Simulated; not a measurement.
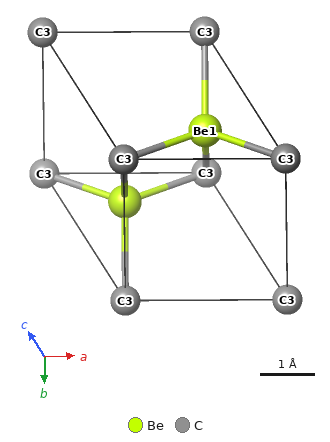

Fig. 1: The structure (ball-and-stick view of the reduced cell, seen at an oblique angle; atoms are numbered from 1 in the order of the input). An atom can appear more than once, as a periodic image. Near neighbours in the periodic cell (some may lie outside the picture): Be has 4 C at 1.86 Å; C has 8 Be at 1.86 Å.

## Be₂C: field-gradient calculation

System: Be₂C (3 atoms in the cell).
Method: DFT, LDA, PAW with the program's default frozen-core files, scalar-relativistic, no spin polarisation.

The structure derives from an entry of the Crystallography Open Database. It belongs to a series of runs on one base structure; here: equal xx and yy strain of -1 %, PAW files. Figures and captions count atoms from 1; the log counts them from 0 in places.

Input file:
```yaml
crystal:
  lattice:
    - [0.0, 2.14335, 2.165]
    - [2.14335, 0.0, 2.165]
    - [2.14335, 2.14335, 0.0]
  atoms:
    - { symbol: Be, position: [0.25, 0.25, 0.25] }
    - { symbol: Be, position: [0.75, 0.75, 0.75] }
    - { symbol: C, position: [0.0, 0.0, 0.0] }
kpoints:
  mp_grid: { grid: [14, 14, 14] }
scf:
  occupations: { method: fermi_dirac, width: 0.08 }
hamiltonian:
  xc: lda
  pseudopotentials: { kind: paw }
output:
  forces: true
  stress: true
  eigenvalues: true
  efg: { contact_densities: true }
```

Machine: 1 thread of Arm Neoverse V1, 24 GiB of memory available, shared host.

Launched with:
```bash
dft run input.yaml --threads 1 --pin off --max-ram 4096MiB --backend cpu --events-out ev --progress --plain --runs-dir out
```

What the program printed:
```
Engine: dft, aarch64-unknown-linux-gnu
Pseudopotentials: kind: paw
Pseudopotential: Be, paw, valence charge 2, recommended cutoff 420 eV (normal), Be.paw
Pseudopotential: C, paw, valence charge 4, recommended cutoff 420 eV (normal), C.paw
Functional definition: SPW92
  exchange = slater_x
  correlation = pw_c
Crystal: 3 atoms, lattice volume = 19.892 Å³
Basis set: ecut = 420 eV, 395 PW (Γ)
Bands: 8, of which v1, the nominal top of the filled ones, is band 4 counted from 1 (3 counted from 0)
Symmetry: 16 space group operations
Space group: I4/mmm (ITA 139), of the structure as read, at distance tolerance 2.7e-5 Å
k-points: 244 of 2744
Non-local potential: Be, projectors of the file, l = 0: 2, l = 1: 2, l = 2: 1
Non-local potential: C, projectors of the file, l = 0: 2, l = 1: 2, l = 2: 1
PAW form: soft (Blöchl's): semilocal exchange-correlation on the pseudo side does not see the compensation charge
PAW frozen core: Be, regenerated for the run's functional, and the local potential with it (the file was generated under x = pbe(κ = 0.804, μ = 0.2195149727645171), c = pbe(β = 0.06672455060314922))
PAW frozen core: C, regenerated for the run's functional, and the local potential with it (the file was generated under x = pbe(κ = 0.804, μ = 0.2195149727645171), c = pbe(β = 0.06672455060314922))
PAW one-centre angular grid: Be, 110 points (default); XC on 64 Gauss nodes
PAW one-centre angular grid: C, 110 points (default); XC on 64 Gauss nodes
Initial density: superposition of atomic densities (neutral atoms: chi_scale 0, normalization atom), corrected by the library's trained network
Initial wavefunctions: pseudopotential atomic-orbital guess
Functional: x = slater, c = lda
SCF iter   1: F=—  HF=-420.348908 eV  |F-HF|=—  |Δ(HF+E_count)|=         —  Δρ=4.50e-3  dr2=2.38e-3  ethr=1.77e-3  ⟨swp⟩=5.1  Hψ=14822  notcnv=0
preconditioner: auto → none  [insulator: Δε(μ)=1.097 eV  Ē_g=13.980 eV  σ=0.080 eV  W_gap=1.00  n_scr=0 (ndim 8)  ℏωp=23.5 eV  f_vac=0.000  D(μ)=0.00/eV (n_scr^D=0)  ε∞_Penn≈3.8]
SCF iter   2: F=—  HF=-420.347900 eV  |F-HF|=—  |Δ(HF+E_count)|=   1.01e-3  Δρ=2.24e-3  dr2=3.72e-4  ethr=2.98e-5  ⟨swp⟩=1.0  Hψ=3915  notcnv=0
SCF iter   3: F=—  HF=-420.347694 eV  |F-HF|=—  |Δ(HF+E_count)|=   2.07e-4  Δρ=5.97e-4  dr2=6.58e-5  ethr=4.64e-6  ⟨swp⟩=2.2  Hψ=2873  notcnv=0
SCF iter   4: F=—  HF=-420.347665 eV  |F-HF|=—  |Δ(HF+E_count)|=   2.82e-5  Δρ=2.57e-5  dr2=8.48e-8  ethr=8.23e-7  ⟨swp⟩=2.4  Hψ=2735  notcnv=0
iter 5 did not close the SCF: its close was put off for the readings that it lacked (scf_convergence_deferred on its scf_iter line)
SCF iter   5: F=-420.347665 eV  HF=-420.347665 eV  |F-HF|=6.20e-9  |Δ(HF+E_count)|=   4.82e-8  Δρ=6.78e-6  dr2=7.53e-9  ethr=1.06e-9  ⟨swp⟩=2.0  Hψ=2833  notcnv=0
SCF iter   6: F=-420.347665 eV  HF=-420.347665 eV  |F-HF|=1.06e-10  |Δ(HF+E_count)|=   2.96e-9  Δρ=9.71e-7  dr2=1.50e-10  ethr=9.42e-11  ⟨swp⟩=1.4  Hψ=5873  notcnv=0
SCF 1 converged in 6 iterations: F = -420.347665 eV  dr2 = 1.50e-10
  greatest PAW one-centre occupation: 0.616 electrons in one spin orbital (limit 2), on the C atom at site 2 (counted from 0), in its partial waves of l = 0
SCF converged after 6 iterations
Free energy (F): -420.347665 eV
Harris-Foulkes:  -420.347665 eV  (|F-HF|=1.06e-10)
Internal energy: -420.347661 eV  (E = F + TS)
E sigma→0 (E₀):  -420.347663 eV
Entropy (-TS):   -0.000004 eV (-0.001 meV/atom)
Fermi energy:    10.213172 eV
--- Per-component energies (eV) ---
  E_band       = 25.032454
  E_kinetic    = 136.776726
  E_local      = -88.266837  (includes V_loc(G=0)·N_el)
  E_nonlocal   = 36.980235
  E_hartree    = 27.063524
  E_xc         = -89.126455
  E_vxc        = -103.807693  (∫ρ·V_xc dr)
  E_paw        = -202.149483  (= ΣΔE_a)
  E_vpaw       = -10.777130  (= ΣTr[D̂ρ^β])
  E_aug_tail   = 0.000008  (compensation charges beyond the density's cutoff)
  E_ewald      = -241.748785
  E_core_change = 0.123407  (= ΣΔE_core)
  E_smearing   = -0.000004  (= −TS)
  E_closure    = -0.000000  (closes the sum)
  Σ components = -420.347665   (vs F -420.347665, Δ=0.00e0)
--- Forces (eV/Å), atoms counted from 1 ---
  atom   1  Be    -0.00000000    -0.00000000     0.00000000
  atom   2  Be    -0.00000000    -0.00000000     0.00000000
  atom   3  C     -0.00000000     0.00000000     0.00000000
  max |Σ_I F_I| component: 1.11e-16 eV/Å
--- Stress (GPa, compression-positive) ---
       -2.864119       0.000000       0.000000
        0.000000      -2.864119       0.000000
        0.000000       0.000000      -8.589397
  P = ⅓ Tr σ = -4.7725 GPa (-47.725 kbar)
--- PAW observables at the nuclei: V_zz in 10²¹ V/m², potentials from the cell's mean, atoms counted from 1 ---
  atom   1  Be V_zz =    -0.006184   η = 0.0000   by run symmetry: allowed
            electrostatic potential = -244.901360 V   contact ρ = 232.268679 e/Å³
  atom   2  Be V_zz =    -0.006184   η = 0.0000   by run symmetry: allowed
            electrostatic potential = -244.901360 V   contact ρ = 232.268679 e/Å³
  atom   3  C  V_zz =    +0.103069   η = 0.0000   by run symmetry: allowed
            electrostatic potential = -417.064513 V   contact ρ = 849.317149 e/Å³
--- Band table (eV; the first three rows and the last of 244) ---
  k-point 0: bands = ["-5.4198", "9.5285", "9.6174", "9.6174", "13.6046", "13.6046", "13.7528", "16.6587"]
  k-point 1: bands = ["-5.3381", "8.8274", "9.3878", "9.4469", "13.8560", "13.9260", "14.2070", "16.8225"]
  k-point 2: bands = ["-5.0945", "7.2782", "8.9878", "9.0576", "14.4227", "14.4753", "15.0520", "17.3018"]
  k-point 243: bands = ["-1.8326", "2.7370", "4.8323", "4.8323", "10.8773", "15.6544", "22.8579", "22.8579"]
```

Results in brief:

| quantity | value |
| --- | --- |
| outcome | converged |
| space group (tolerance 0.01 Å) | I4/mmm (139) |
| electrons treated | 8 |
| free energy | −420.3477 eV |
| Fermi energy | 10.213 eV |
| pressure | −4.77 GPa |
| field gradient V_zz (10²¹ V/m²) | Be −0.0062, Be −0.0062, C 0.10 |
| largest force (length of the vector) | under 0.001 eV/Å |
| wall time | 3.5 s |
| peak memory | 0.33 GiB |
